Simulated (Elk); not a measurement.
# A series of single points on W

System: W (1 atom in the cell).
Method: Kohn-Sham DFT of a periodic cell, PBEsol, APW+lo converged, no spin polarisation (Elk 11.2.3 (patched build)).

The 6 runs differ only in the geometry, by an even scaling of the cell at fixed fractional positions. The structure derives from an entry of the Crystallography Open Database.

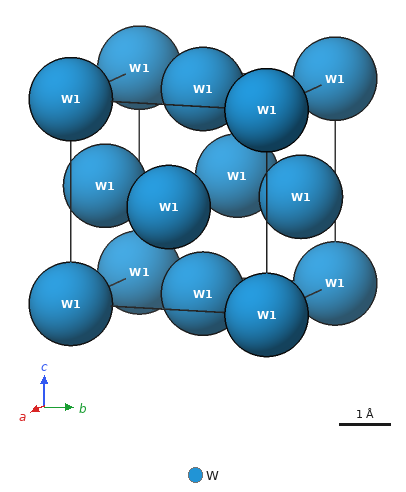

Figure 1. The structure of run 4 (spheres-only view of the cell 4 times as large as that of the calculation, set on its symmetry axes, seen slightly off an axis; atoms are numbered from 1 in the order of the input). An atom can appear more than once, as a periodic image.

### Input of run 4
```
tasks
  0

xctype
  22

rgkmax
  10.0

gmaxvr
  20.0

lmaxapw
  10

lmaxo
  8

nrmtscf
  1.5

nxlo
  2

lorbcnd
  .true.

nempty
  8

epspot
  1e-06

epsengy
  1e-05

maxscl
  120

stype
  3

swidth
  0.001837466

tforce
  .true.

sppath
  './'

avec
  0.00000000000 3.86154970074 3.86154970074
  3.86154970074 0.00000000000 3.86154970074
  3.86154970074 3.86154970074 0.00000000000

atoms
  1
  'W.in'
  1
  0.0000000000 0.0000000000 0.0000000000   0.000 0.000 0.000

ngridk
  11 11 11
```

Command:
```bash
OMP_NUM_THREADS=2 elk
```

Lattice vectors (Å) and fractional positions of run 4:
```
   0.000000    2.043444    2.043444
   2.043444    0.000000    2.043444
   2.043444    2.043444    0.000000
W   0.000000  0.000000  0.000000
```

Run 5 differs from it as follows:
```diff
-  0.00000000000 3.86154970074 3.86154970074
-  3.86154970074 0.00000000000 3.86154970074
-  3.86154970074 3.86154970074 0.00000000000
+  0.00000000000 3.88662540152 3.88662540152
+  3.88662540152 0.00000000000 3.88662540152
+  3.88662540152 3.88662540152 0.00000000000
```

### Results, with one run withheld

```csv
run,volume per atom (Å³),"free energy per atom, from the lowest run given (meV)"
1,15.727,4.44
2,16.062,0.00
3,16.396,8.81
4,17.065,61.15
5,17.400,?
6,17.735,151.65
```

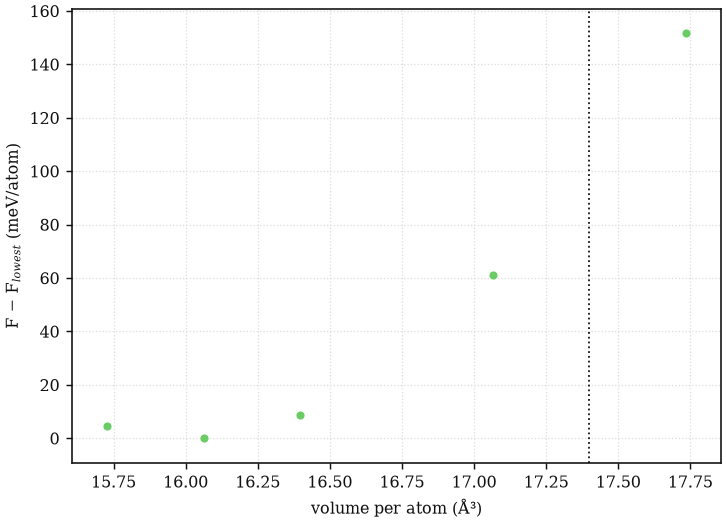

Figure 2. Free energy per atom of the runs given; the dotted line marks run 5.

Estimate the energy of run 5 from the others.

A cubic polynomial in V^(−2/3) (the Birch–Murnaghan form), fitted to the 5 runs given, misses them by at most 0.04 meV per atom. With x = V^(−2/3) − 0.15385 Å⁻², it reads F = 18.352 − 10213 x + 1.3923e+06 x² + 2.2669e+06 x³ (meV per atom). At run 5 it gives 102.15 meV per atom, and the run itself gives 102.13. The fit has its minimum at 16.001 Å³ per atom, where V d²F/dV² gives 313 GPa: the bulk modulus at this level, since symmetry fixes the shape and the positions.

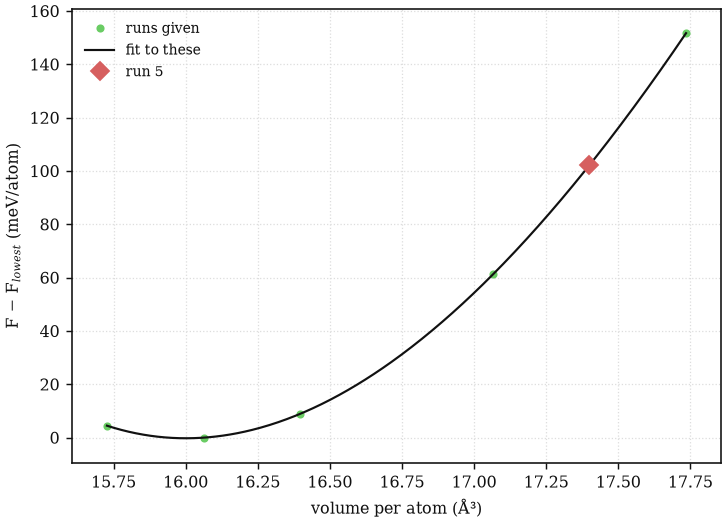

Figure 3. The fit and the withheld run.

### End of the output (run 5)
```
[...]
 Madelung                    :     -20211.813414455
 xc potential                :     -422.18701394248
 exchange                    :     -315.51497591214
 correlation                 :     -5.0386504147702
 electron entropic           :    -0.35101478252512E-03
 total energy                :     -16161.383695193



Charges :
 core                        :    46.00000000
 valence                     :    28.00000000
 interstitial                :    1.959653486
 muffin-tins (core leakage)
  species : 1 (W)
   atom 1                    :    72.04034651     ( -0.3623587972E-06)
 total in muffin-tins        :    72.04034651
 total calculated charge     :    74.00015166
 total charge                :    74.00000000
 error                       :   0.1516581090E-03

┌──────────────────────────────┐
│ Self-consistent loop stopped │
└──────────────────────────────┘

Wrote STATE.OUT

Warning : forces can be off the total's slope at a low rgkmax or by a GGA

Forces :
 species :    1 (W)
  atom :    1
   Hellmann-Feynman          :    -0.00000000    0.00000000   -0.00000000
   IBS                       :     0.00000000   -0.00000000    0.00000000
   total force               :     0.00000000    0.00000000    0.00000000
   total magnitude           :     0.00000000
```

The program warns: forces can be off the total's slope: 2 to 8 per cent in diamond at rgkmax 7 and under, 4e-4 Ha/bohr in iron by PBE: check them with a larger rgkmax. Spin–orbit coupling is left out, which matters for W.

Time and hardware: 6 timed runs behind this (PBEsol equation of state) needed 30 to 32 s of wall time each (median 32 s), on 2 threads of Arm Neoverse N1. The hosts were shared with other jobs, which can slow a run.
